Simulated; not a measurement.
# HfZr3S8: one candidate of a structure search, part 2 of 4

Where does this trial cell of HfZr3S8 go when cell and atoms are let free?

DFT PBE, scalar-relativistic, plane waves, PAW.

**3. Coarse relaxation**

Input file input.yaml:

```yaml
crystal:
  lattice:
    - [7.1127905, 0.0, 0.0]
    - [-3.55639525, 6.15985726, 0.0]
    - [0.0, 0.0, 5.91702216]
  atoms:
    - { symbol: Zr, position: [0.0, 0.5, 0.0] }
    - { symbol: Zr, position: [0.5, 0.5, 0.0] }
    - { symbol: Zr, position: [0.5, 0.0, 0.0] }
    - { symbol: Hf, position: [0.0, 0.0, 0.0] }
    - { symbol: S, position: [0.33333333, 0.66666667, 0.76395208] }
    - { symbol: S, position: [0.33333333, 0.16666667, 0.76395208] }
    - { symbol: S, position: [0.83333333, 0.66666667, 0.76395208] }
    - { symbol: S, position: [0.83333333, 0.16666667, 0.76395208] }
    - { symbol: S, position: [0.16666667, 0.83333333, 0.23604792] }
    - { symbol: S, position: [0.16666667, 0.33333333, 0.23604792] }
    - { symbol: S, position: [0.66666667, 0.83333333, 0.23604792] }
    - { symbol: S, position: [0.66666667, 0.33333333, 0.23604792] }
basis:
  ecutwfc: 420
kpoints:
  mp_grid: { grid: [3, 3, 4] }
hamiltonian:
  xc: pbe
scf:
  occupations: { method: gaussian, width: 0.1 }
  lower_state_search: "off"
output:
  forces: true
  stress: true
  eigenvalues: true
relax:
  adjacent_minimum: "off"
  f_tol: 0.04
  max_steps: 70
  cell: { stress_tol: 0.4 }
```

The run is started by

```sh
$ dft run input.yaml --threads 1 --pin off --max-ram 2560MiB --backend cpu --events-out ev --progress --plain --runs-dir out
```

Output:

```text
Warning: RAYON_NUM_THREADS=1 ignored (pool sized by the plan → 1); use --threads N
Engine: dft, x86_64-unknown-linux-gnu
Pseudopotentials: kind: paw
Pseudopotential: Zr, paw, valence charge 12, recommended cutoff 420 eV (normal), Zr.paw
Pseudopotential: Hf, paw, valence charge 26, recommended cutoff 420 eV (normal), Hf.paw
Pseudopotential: S, paw, valence charge 6, recommended cutoff 420 eV (normal), S.paw
Functional definition: PBE
  parameter kappa = 0.804
  parameter beta = 0.06672455060314922
  exchange = pbe_x(kappa = kappa, mu = beta*pi^2/3)
  correlation = pbe_c(beta = beta)
Crystal: 12 atoms, lattice volume = 259.247 Å³
Basis set: ecut = 420 eV, 5017 PW (Γ), exchange–correlation on 96×96×80 points (8 copies of the dense FFT grid, shifted against one another)
Bands: 67, of which v1, the nominal top of the filled ones, is band 55 counted from 1 (54 counted from 0)
Symmetry: 12 space group operations
Space group: P-3m1 (ITA 164), of the structure as read, at distance tolerance 6.4e-5 Å
k-points: 10 of 36
Non-local potential: Zr, projectors of the file, l = 0: 3, l = 1: 2, l = 2: 2, l = 3: 2
Non-local potential: Hf, projectors of the file, l = 0: 3, l = 1: 2, l = 2: 2, l = 3: 3
Non-local potential: S, projectors of the file, l = 0: 2, l = 1: 2, l = 2: 2
PAW form: soft (Blöchl's): semilocal exchange-correlation on the pseudo side does not see the compensation charge
PAW one-centre angular grid: Zr, 590 points (default); XC on 64 Gauss nodes
PAW one-centre angular grid: Hf, 590 points (default); XC on 64 Gauss nodes
PAW one-centre angular grid: S, 110 points (default); XC on 64 Gauss nodes
Initial density: superposition of atomic densities (neutral atoms: chi_scale 0, normalization atom), corrected by the library's trained network
Initial wavefunctions: pseudopotential atomic-orbital guess
Functional: x = pbe(κ = 0.804, μ = 0.2195149727645171), c = pbe(β = 0.06672455060314922)
SCF iter   1: F=—  HF=-35507.150501 eV  |F-HF|=—  |Δ(HF+E_count)|=         —  Δρ=1.37e-3  dr2=6.10e-3  ethr=1.77e-3  ⟨swp⟩=5.5  Hψ=2422  notcnv=0
preconditioner: auto → Resta (q_TF=auto, 2.365 Å⁻¹)  ε∞=6.2  [insulator: Δε(μ)=0.951 eV  Ē_g=8.940 eV  σ=0.100 eV  W_gap=1.00  n_scr=70 (ndim 8)  ℏωp=20.4 eV  f_vac=0.031  D(μ)=0.00/eV (n_scr^D=0)  ε∞_Penn≈6.2]
SCF iter   2: F=—  HF=-35507.144970 eV  |F-HF|=—  |Δ(HF+E_count)|=   5.53e-3  Δρ=7.34e-4  dr2=1.60e-3  ethr=5.54e-6  ⟨swp⟩=2.0  Hψ=1288  notcnv=0
SCF iter   3: F=—  HF=-35507.146033 eV  |F-HF|=—  |Δ(HF+E_count)|=   1.06e-3  Δρ=1.41e-4  dr2=6.86e-5  ethr=1.46e-6  ⟨swp⟩=2.0  Hψ=980  notcnv=0
SCF iter   4: F=—  HF=-35507.146025 eV  |F-HF|=—  |Δ(HF+E_count)|=   8.75e-6  Δρ=6.73e-5  dr2=1.64e-5  ethr=6.24e-8  ⟨swp⟩=2.0  Hψ=1161  notcnv=0
SCF iter   5: F=—  HF=-35507.146032 eV  |F-HF|=—  |Δ(HF+E_count)|=   7.55e-6  Δρ=2.95e-5  dr2=5.12e-6  ethr=1.49e-8  ⟨swp⟩=2.0  Hψ=1155  notcnv=0
SCF iter   6: F=—  HF=-35507.146032 eV  |F-HF|=—  |Δ(HF+E_count)|=   1.91e-7  Δρ=1.24e-5  dr2=5.85e-7  ethr=4.65e-9  ⟨swp⟩=2.0  Hψ=1155  notcnv=0
SCF iter   7: F=—  HF=-35507.146032 eV  |F-HF|=—  |Δ(HF+E_count)|=   5.35e-7  Δρ=4.72e-6  dr2=1.11e-7  ethr=9.09e-11  ⟨swp⟩=9.3  Hψ=2756  notcnv=0
SCF iter   8: F=-35507.146033 eV  HF=-35507.146033 eV  |F-HF|=8.23e-9  |Δ(HF+E_count)|=   9.18e-8  Δρ=1.45e-6  dr2=1.07e-8  ethr=9.09e-11  ⟨swp⟩=4.0  Hψ=2100  notcnv=0
SCF 1 converged in 8 iterations: F = -35507.146033 eV  dr2 = 1.07e-8
relax step   1: F+E_penalty+E_count = -35507.14603259 eV  Δ(F+E_penalty+E_count) = +0.000e0 eV  max|allowed force component| = 1.359e0 eV/Å  Δτ_max = 0.0000 Å  P = +11.370 GPa  Ω = 259.247 Å³  (8 SCF iters, dr2 threshold 1.00e-7 eV, accepted)
Crystal: 12 atoms, lattice volume = 294.271 Å³
Basis set: ecut = 420 eV, 5769 PW (Γ), exchange–correlation on 96×96×80 points (8 copies of the dense FFT grid, shifted against one another)
Initial density: handed on by an earlier stage of this run
Initial wavefunctions: those handed on with the density
iter 1 solved again at ethr=2.02e-3 eV; its pass at ethr=3.10e-3 eV (dr2=2.22e0 eV) is discarded
SCF iter   1: F=—  HF=-35508.437995 eV  |F-HF|=—  |Δ(HF+E_count)|=         —  Δρ=1.28e-2  dr2=2.25e0  ethr=2.02e-3  ⟨swp⟩=1.0  Hψ=3377  notcnv=0
preconditioner: auto → Resta (q_TF=auto, 2.316 Å⁻¹)  ε∞=5.9  [insulator: Δε(μ)=1.242 eV  Ē_g=8.597 eV  σ=0.100 eV  W_gap=1.00  n_scr=70 (ndim 8)  ℏωp=19.1 eV  f_vac=0.069  D(μ)=0.00/eV (n_scr^D=0)  ε∞_Penn≈5.9]
SCF iter   2: F=—  HF=-35508.002864 eV  |F-HF|=—  |Δ(HF+E_count)|=   4.35e-1  Δρ=4.39e-3  dr2=2.10e-1  ethr=2.02e-3  ⟨swp⟩=2.0  Hψ=1026  notcnv=0
SCF iter   3: F=—  HF=-35507.950599 eV  |F-HF|=—  |Δ(HF+E_count)|=   5.23e-2  Δρ=1.88e-3  dr2=3.99e-2  ethr=1.91e-4  ⟨swp⟩=2.0  Hψ=1052  notcnv=0
SCF iter   4: F=—  HF=-35507.941862 eV  |F-HF|=—  |Δ(HF+E_count)|=   8.74e-3  Δρ=1.18e-3  dr2=8.63e-3  ethr=3.63e-5  ⟨swp⟩=2.0  Hψ=1220  notcnv=0
SCF iter   5: F=—  HF=-35507.941552 eV  |F-HF|=—  |Δ(HF+E_count)|=   3.10e-4  Δρ=5.69e-4  dr2=1.45e-3  ethr=7.85e-6  ⟨swp⟩=2.0  Hψ=1055  notcnv=0
SCF iter   6: F=—  HF=-35507.942788 eV  |F-HF|=—  |Δ(HF+E_count)|=   1.24e-3  Δρ=1.67e-4  dr2=1.17e-4  ethr=1.32e-6  ⟨swp⟩=2.0  Hψ=968  notcnv=0
SCF iter   7: F=—  HF=-35507.943772 eV  |F-HF|=—  |Δ(HF+E_count)|=   9.84e-4  Δρ=5.11e-5  dr2=1.01e-5  ethr=1.06e-7  ⟨swp⟩=2.0  Hψ=1047  notcnv=0
SCF iter   8: F=-35507.943804 eV  HF=-35507.943803 eV  |F-HF|=1.28e-6  |Δ(HF+E_count)|=   3.05e-5  Δρ=1.18e-5  dr2=6.55e-7  ethr=1.09e-9  ⟨swp⟩=6.1  Hψ=3475  notcnv=0
SCF 2 converged in 8 iterations: F = -35507.943804 eV  dr2 = 6.55e-7
relax step   2: F+E_penalty+E_count = -35507.94380393 eV  Δ(F+E_penalty+E_count) = -7.978e-1 eV  max|allowed force component| = 5.115e-1 eV/Å  Δτ_max = 0.0300 Å  P = -3.090 GPa  Ω = 294.271 Å³  energy of the carried Pulay correction = -4.630e-3 eV  (8 SCF iters, dr2 threshold 1.20e-6 eV, accepted)
Crystal: 12 atoms, lattice volume = 297.461 Å³
Basis set: ecut = 420 eV, 5817 PW (Γ), exchange–correlation on 96×96×80 points (8 copies of the dense FFT grid, shifted against one another)
iter 1 solved again at ethr=2.37e-5 eV; its pass at ethr=3.10e-3 eV (dr2=2.61e-2 eV) is discarded
SCF iter   1: F=—  HF=-35508.097092 eV  |F-HF|=—  |Δ(HF+E_count)|=         —  Δρ=2.68e-3  dr2=2.88e-2  ethr=2.37e-5  ⟨swp⟩=2.0  Hψ=3604  notcnv=0
preconditioner: auto → Resta (q_TF=auto, 2.311 Å⁻¹)  ε∞=6.0  [insulator: Δε(μ)=1.140 eV  Ē_g=8.528 eV  σ=0.100 eV  W_gap=1.00  n_scr=70 (ndim 8)  ℏωp=19.0 eV  f_vac=0.096  D(μ)=0.00/eV (n_scr^D=0)  ε∞_Penn≈6.0]
SCF iter   2: F=—  HF=-35508.092598 eV  |F-HF|=—  |Δ(HF+E_count)|=   4.49e-3  Δρ=1.25e-3  dr2=4.02e-3  ethr=2.37e-5  ⟨swp⟩=2.0  Hψ=836  notcnv=0
SCF iter   3: F=—  HF=-35508.092426 eV  |F-HF|=—  |Δ(HF+E_count)|=   1.72e-4  Δρ=4.58e-4  dr2=7.21e-4  ethr=3.65e-6  ⟨swp⟩=2.6  Hψ=1232  notcnv=0
SCF iter   4: F=—  HF=-35508.093058 eV  |F-HF|=—  |Δ(HF+E_count)|=   6.32e-4  Δρ=1.03e-4  dr2=7.01e-5  ethr=6.55e-7  ⟨swp⟩=2.0  Hψ=972  notcnv=0
SCF iter   5: F=—  HF=-35508.093114 eV  |F-HF|=—  |Δ(HF+E_count)|=   5.61e-5  Δρ=7.29e-5  dr2=2.67e-5  ethr=6.37e-8  ⟨swp⟩=2.0  Hψ=1214  notcnv=0
SCF iter   6: F=—  HF=-35508.093098 eV  |F-HF|=—  |Δ(HF+E_count)|=   1.66e-5  Δρ=2.07e-5  dr2=2.04e-6  ethr=2.42e-8  ⟨swp⟩=2.0  Hψ=1197  notcnv=0
SCF iter   7: F=-35508.093099 eV  HF=-35508.093099 eV  |F-HF|=1.50e-7  |Δ(HF+E_count)|=   1.50e-6  Δρ=5.26e-6  dr2=1.12e-7  ethr=1.09e-9  ⟨swp⟩=7.1  Hψ=2955  notcnv=0
SCF 3 converged in 7 iterations: F = -35508.093099 eV  dr2 = 1.12e-7
relax step   3: F+E_penalty+E_count = -35508.09309928 eV  Δ(F+E_penalty+E_count) = -1.493e-1 eV  max|allowed force component| = 3.102e-2 eV/Å  Δτ_max = 0.0709 Å  P = -0.277 GPa  Ω = 297.461 Å³  energy of the carried Pulay correction = -5.022e-3 eV  (7 SCF iters, dr2 threshold 1.20e-6 eV, accepted)
[... 12 lines left out ...]
relax step   4: F+E_penalty+E_count = -35508.09915406 eV  Δ(F+E_penalty+E_count) = -6.055e-3 eV  max|allowed force component| = 4.687e-2 eV/Å  Δτ_max = 0.0031 Å  P = +0.592 GPa  Ω = 296.079 Å³  energy of the carried Pulay correction = -4.853e-3 eV  (7 SCF iters, dr2 threshold 1.19e-6 eV, accepted)
[... 12 lines left out ...]
relax step   5: F+E_penalty+E_count = -35508.11580808 eV  Δ(F+E_penalty+E_count) = -1.665e-2 eV  max|allowed force component| = 3.564e-2 eV/Å  Δτ_max = 0.0287 Å  P = +0.038 GPa  Ω = 303.730 Å³  energy of the carried Pulay correction = -5.782e-3 eV  (7 SCF iters, dr2 threshold 1.20e-6 eV, accepted)
Basis set: ecut = 420 eV, 5949 PW (Γ), exchange–correlation on 100×100×90 points (8 copies of the dense FFT grid, shifted against one another)
Initial wavefunctions: pseudopotential atomic-orbital guess (no wavefunctions were taken with the density)
iter 1 solved again at ethr=9.32e-8 eV; its pass at ethr=3.10e-3 eV (dr2=1.02e-4 eV) is discarded
SCF iter   1: F=—  HF=-35508.124773 eV  |F-HF|=—  |Δ(HF+E_count)|=         —  Δρ=1.70e-4  dr2=1.07e-5  ethr=9.32e-8  ⟨swp⟩=3.8  Hψ=4456  notcnv=0
preconditioner: auto → Resta (q_TF=auto, 2.303 Å⁻¹)  ε∞=5.8  [insulator: Δε(μ)=1.083 eV  Ē_g=8.585 eV  σ=0.100 eV  W_gap=1.00  n_scr=70 (ndim 8)  ℏωp=18.8 eV  f_vac=0.129  D(μ)=0.00/eV (n_scr^D=0)  ε∞_Penn≈5.8]
SCF iter   2: F=—  HF=-35508.125215 eV  |F-HF|=—  |Δ(HF+E_count)|=   4.43e-4  Δρ=8.96e-5  dr2=2.96e-6  ethr=9.69e-9  ⟨swp⟩=2.3  Hψ=1162  notcnv=0
SCF iter   3: F=—  HF=-35508.125132 eV  |F-HF|=—  |Δ(HF+E_count)|=   8.30e-5  Δρ=1.46e-5  dr2=3.60e-7  ethr=2.69e-9  ⟨swp⟩=2.0  Hψ=1182  notcnv=0
SCF iter   4: F=—  HF=-35508.125133 eV  |F-HF|=—  |Δ(HF+E_count)|=   5.79e-8  Δρ=3.25e-6  dr2=1.69e-8  ethr=3.27e-10  ⟨swp⟩=2.4  Hψ=1209  notcnv=0
SCF iter   5: F=-35508.125133 eV  HF=-35508.125133 eV  |F-HF|=7.92e-9  |Δ(HF+E_count)|=   4.25e-8  Δρ=7.86e-7  dr2=3.23e-9  ethr=6.98e-12  ⟨swp⟩=5.5  Hψ=2409  notcnv=0
SCF 6 converged in 5 iterations: F = -35508.125133 eV  dr2 = 3.23e-9
relax step   6: F+E_penalty+E_count = -35508.12513256 eV  Δ(F+E_penalty+E_count) = -9.324e-3 eV  max|allowed force component| = 3.642e-2 eV/Å  Δτ_max = 0.0000 Å  P = +0.065 GPa  Ω = 303.730 Å³  stress off target by 1.22e-1 GPa  SCF on the basis re-selected at this cell (its energy is not comparable with the rows above)  (5 SCF iters)
basis re-selected at this cell: Δ(F+E_penalty+E_count) = -9.324e-3 eV, ΔP = +0.028 GPa vs the last step (what re-selecting the basis moved, of the pressure what is left beyond the Pulay correction that the steps carried, after the strain that the cell walked since its last selection, with what the two solves' SCF thresholds leave and, on support functions, any second-order correction that the steps lacked; it is no measure of the basis error at this ecutwfc). The dense FFT grid was sized anew with the basis: this SCF ran on 50×50×45 points, the steps before it on 48×48×40, so part of this shift can come from that change (see relax.cell in the input reference). This SCF's stress stands 1.22e-1 GPa from its target on what of the cell is left free (relax.cell.stress_tol is 4.00e-1 GPa) and its largest allowed force component is 3.64e-2 eV/Å (relax.f_tol is 4.00e-2 eV/Å): within both
SCF converged after 5 iterations
Free energy (F): -35508.125133 eV
Harris-Foulkes:  -35508.125133 eV  (|F-HF|=7.92e-9)
Internal energy: -35508.125133 eV  (E = F + TS)
E sigma→0 (E₀):  -35508.125133 eV
Fermi energy:    6.501014 eV
--- Per-component energies (eV) ---
  E_band       = -886.308975
  E_kinetic    = 2270.119256
  E_local      = -14180.723807  (includes V_loc(G=0)·N_el)
  E_nonlocal   = -783.602532
  E_hartree    = 6099.449632
  E_xc         = -1563.041570
  E_vxc        = -1539.335830  (∫ρ·V_xc dr)
  E_paw        = -20588.451146  (= ΣΔE_a)
  E_vpaw       = 1148.332220  (= ΣTr[D̂ρ^β])
  E_aug_tail   = 0.000083  (compensation charges beyond the density's cutoff)
  E_ewald      = -6761.875049
  E_smearing   = -0.000000  (= −TS)
  E_closure    = 0.000000  (closes the sum)
  Σ components = -35508.125133   (vs F -35508.125133, Δ=0.00e0)
--- Forces (eV/Å), atoms counted from 1 ---
  atom   1  Zr     0.00000000     0.00000000     0.00000000
  atom   2  Zr    -0.00000000     0.00000000     0.00000000
  atom   3  Zr     0.00000000     0.00000000     0.00000000
  atom   4  Hf    -0.00000000     0.00000000     0.00000000
  atom   5  S     -0.00000000    -0.00000000     0.03642254
  atom   6  S     -0.00342255    -0.00197601     0.03352932
  atom   7  S      0.00000000     0.00395202     0.03352932
  atom   8  S      0.00342255    -0.00197601     0.03352932
  atom   9  S     -0.00342255     0.00197601    -0.03352932
  atom  10  S     -0.00000000    -0.00395202    -0.03352932
  atom  11  S      0.00342255     0.00197601    -0.03352932
  atom  12  S      0.00000000     0.00000000    -0.03642254
  max |Σ_I F_I| component: 2.34e-17 eV/Å
--- Stress (GPa, compression-positive) ---
        0.122442       0.000000       0.000000
       -0.000000       0.122442       0.000000
        0.000000       0.000000      -0.048965
  P = ⅓ Tr σ = 0.0653 GPa (0.653 kbar)
--- Band table (eV; the first three rows and the last of 10) ---
  k-point 0: bands = ["-55.9463", "-42.9751", "-42.9613", "-42.9613", "-24.5989", "-24.5974", "-24.5974", "-21.1371", "-21.0554", "-21.0554", "-21.0197", "-20.9771", "-20.9771", "-20.9392", "-20.9042", "-20.9042", "-6.5608", "-5.9418", "-5.9300", "-5.9300", "-5.9060", "-5.8927", "-5.8927", "-5.8883", "-5.6333", "-5.5973", "-5.5973", "-5.2144", "-5.1096", "-5.1096", "-5.1079", "1.4625", "1.7494", "1.7494", "1.9606", "3.2798", "3.3106", "3.3106", "3.3374", "3.3374", "3.5895", "3.5895", "3.5950", "3.6752", "3.7334", "3.7334", "4.5329", "4.5329", "4.5487", "4.9284", "4.9284", "4.9736", "5.6716", "5.9555", "5.9555", "7.1562", "7.2141", "7.2141", "7.7211", "7.7211", "8.4288", "9.3008", "9.4571", "9.4571", "9.8032", "9.8032", "9.8056"]
  k-point 1: bands = ["-55.9463", "-42.9751", "-42.9613", "-42.9613", "-24.5989", "-24.5974", "-24.5974", "-21.1371", "-21.0554", "-21.0554", "-21.0197", "-20.9771", "-20.9771", "-20.9392", "-20.9042", "-20.9042", "-6.5232", "-5.9446", "-5.9292", "-5.9292", "-5.9060", "-5.8927", "-5.8927", "-5.8883", "-5.6462", "-5.6115", "-5.6115", "-5.2725", "-5.0923", "-5.0920", "-5.0920", "1.4504", "1.7252", "1.7252", "2.1795", "3.1345", "3.1645", "3.1645", "3.3425", "3.3425", "3.5669", "3.5669", "3.5717", "3.7163", "3.7706", "3.7706", "4.7823", "4.7823", "4.7887", "4.9727", "4.9727", "5.0155", "5.1701", "5.9360", "5.9360", "7.1053", "7.1531", "7.1531", "7.7144", "7.7144", "8.5925", "9.2991", "9.4553", "9.4553", "9.8000", "9.8000", "9.8326"]
  k-point 2: bands = ["-55.9463", "-42.9751", "-42.9613", "-42.9613", "-24.5989", "-24.5974", "-24.5974", "-21.1370", "-21.0554", "-21.0554", "-21.0198", "-20.9771", "-20.9771", "-20.9392", "-20.9042", "-20.9042", "-6.4817", "-5.9484", "-5.9285", "-5.9285", "-5.9060", "-5.8927", "-5.8927", "-5.8883", "-5.6584", "-5.6249", "-5.6249", "-5.3339", "-5.0764", "-5.0753", "-5.0753", "1.4322", "1.6997", "1.6997", "2.4663", "3.0391", "3.0637", "3.0637", "3.3476", "3.3476", "3.5447", "3.5447", "3.5495", "3.7284", "3.7911", "3.7911", "4.6598", "4.9820", "4.9820", "5.0264", "5.0545", "5.0545", "5.0566", "5.9167", "5.9167", "7.0386", "7.0761", "7.0761", "7.7077", "7.7077", "8.6961", "9.2973", "9.4532", "9.4532", "9.7964", "9.7964", "9.8548"]
  k-point 9: bands = ["-55.9463", "-42.9682", "-42.9682", "-42.9613", "-24.5989", "-24.5962", "-24.5962", "-21.0485", "-21.0485", "-21.0316", "-20.9995", "-20.9995", "-20.9787", "-20.9711", "-20.9711", "-20.9310", "-5.9788", "-5.9788", "-5.9644", "-5.9061", "-5.8928", "-5.8928", "-5.8902", "-5.8580", "-5.6764", "-5.6764", "-5.4222", "-5.4222", "-5.3676", "-5.2839", "-5.2839", "2.5520", "2.5778", "2.5988", "2.5988", "2.6786", "2.6786", "2.9329", "2.9333", "2.9333", "3.4367", "3.4818", "3.4818", "4.0704", "4.0798", "4.0798", "4.2200", "4.2200", "4.2479", "4.4254", "4.4333", "4.4333", "5.3539", "5.3866", "5.3866", "8.0984", "8.1137", "8.1137", "8.2028", "8.3598", "8.3598", "8.4762", "9.1102", "9.1102", "9.6626", "9.6626", "9.7772"]
--- Relaxed structure (5 steps of the walk, 5 accepted, 1 SCFs on fresh bases) ---
  F+E_penalty+E_count = -35508.12513256 eV   max|allowed force component| = 3.642e-2 eV/Å   (the final SCF, on the basis selected at the relaxed cell)
  cell:  # Å, volume = 303.7296 Å³
    - [7.349636500878615, -3.867067213289318e-33, 1.1907648107994722e-16]
    - [-3.6748182504393077, 6.364971918342252, -5.953824053997361e-17]
    - [9.905791230026983e-17, -6.79134809137726e-33, 6.492691190854875]
  atoms:
    - { symbol: Zr, position: [-5.551115123125783e-17, 0.4999999999999999, 3.420375994174532e-19] }
    - { symbol: Zr, position: [0.49999999999999994, 0.4999999999999999, 3.4203759941745396e-19] }
    - { symbol: Zr, position: [0.5, 2.9335154108838903e-21, 3.4203759941745396e-19] }
    - { symbol: Hf, position: [1.684228201182675e-20, 2.9335154108836405e-21, 3.4203759941745343e-19] }
    - { symbol: S, position: [0.33333333333333326, 0.6666666666666665, 0.7761876226630291] }
    - { symbol: S, position: [0.3311360885118067, 0.16556804425590335, 0.7767241918124043] }
    - { symbol: S, position: [0.8344319557440966, 0.6688639114881931, 0.7767241918124043] }
    - { symbol: S, position: [0.8344319557440967, 0.16556804425590335, 0.7767241918124043] }
    - { symbol: S, position: [0.16556804425590338, 0.8344319557440966, 0.22327580818759582] }
    - { symbol: S, position: [0.16556804425590335, 0.3311360885118067, 0.22327580818759582] }
    - { symbol: S, position: [0.6688639114881931, 0.8344319557440966, 0.22327580818759582] }
    - { symbol: S, position: [0.6666666666666665, 0.33333333333333326, 0.22381237733697104] }
```

Wall time 86 s (1 thread of Intel Xeon Platinum 8259CL at 2.50GHz (Skylake/Cascade Lake), shared host); peak memory 0.67 GiB.

Relaxation path:

| step | energy from step 1 (eV/cell) | largest force component (eV/Å) | pressure (GPa) | volume (Å³) |
| --- | --- | --- | --- | --- |
| 1 | 0.0000 | 1.3594 | 11.37 | 259.25 |
| 2 | -0.7978 | 0.5115 | -3.09 | 294.27 |
| 3 | -0.9471 | 0.0310 | -0.28 | 297.46 |
| 4 | -0.9531 | 0.0469 | 0.59 | 296.08 |
| 5 | -0.9698 | 0.0356 | 0.04 | 303.73 |
| 6 | -0.9791 | 0.0364 | 0.07 | 303.73 |

Step 1 is the start. Step 6 repeats the geometry before it on a plane-wave basis chosen anew for that cell, so its energy need not be comparable with the rows above.

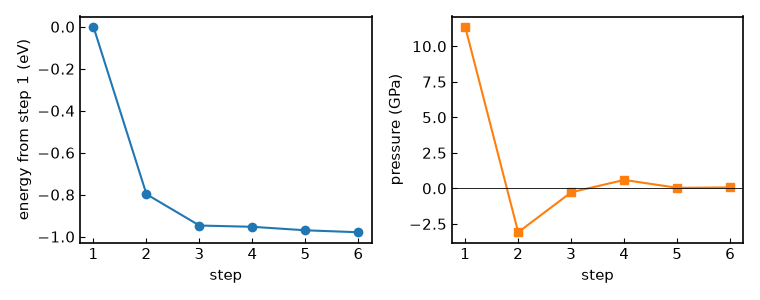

Energy and pressure along the relaxation.

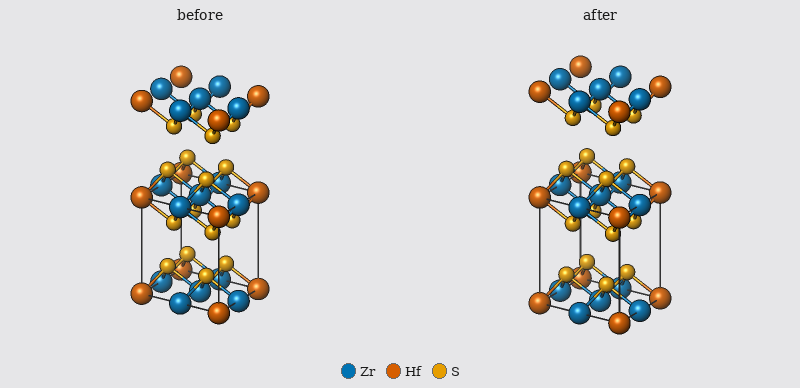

Before and after, at one scale.

|  | before | after | change |
| --- | --- | --- | --- |
| a (Å) | 7.113 | 7.350 | +3.3 % |
| b (Å) | 7.113 | 7.350 | +3.3 % |
| c (Å) | 5.917 | 6.493 | +9.7 % |
| volume (Å³/atom) | 21.60 | 25.31 | +17.2 % |
| shortest distance (Å) | 2.483 | 2.558 | +3.0 % |
| space group (0.01 Å) | P-3m1 | P-3m1 | same |

The end holds layers, chains or molecules that no bond joins, and this functional has no dispersion term, so the space between them comes out too large.

The run keeps the 12 symmetry operations of the start, so it could not have lowered the symmetry.

(Continued in part 3 of 4.)
